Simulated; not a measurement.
# PbTe: dielectric function and electron energy loss

PbTe (space group Fm3̄m, No. 225), with a = 6.462 Å. The response was computed with PBE, for independent particles, on a mesh of 10 × 10 × 10 k-points, with Gaussian lines of 0.33 eV full width, widened afterwards by a Gaussian of 0.60 eV.

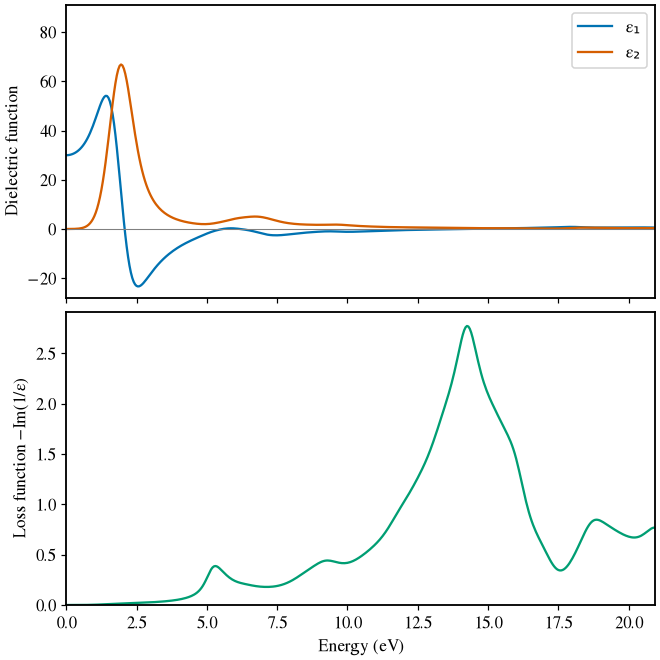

Up to 21 eV, where the spectrum ends, the loss function is highest at 14.2 eV. At the peak ε₁ is 0.05 and ε₂ 0.35. A smaller peak lies at 18.9 eV.

All this is for vanishing momentum transfer. Local fields are left out. Spin–orbit coupling, sizeable for Pb and Te, isn't included.

Run time: 4.5 s on 4 threads of AMD EPYC 9R45 (Zen 5), shared host (SCF and optical response, PBE, TePb, 2 atoms, k-mesh 6×6×6, cutoff 420 eV, dense mesh 10×10×10).
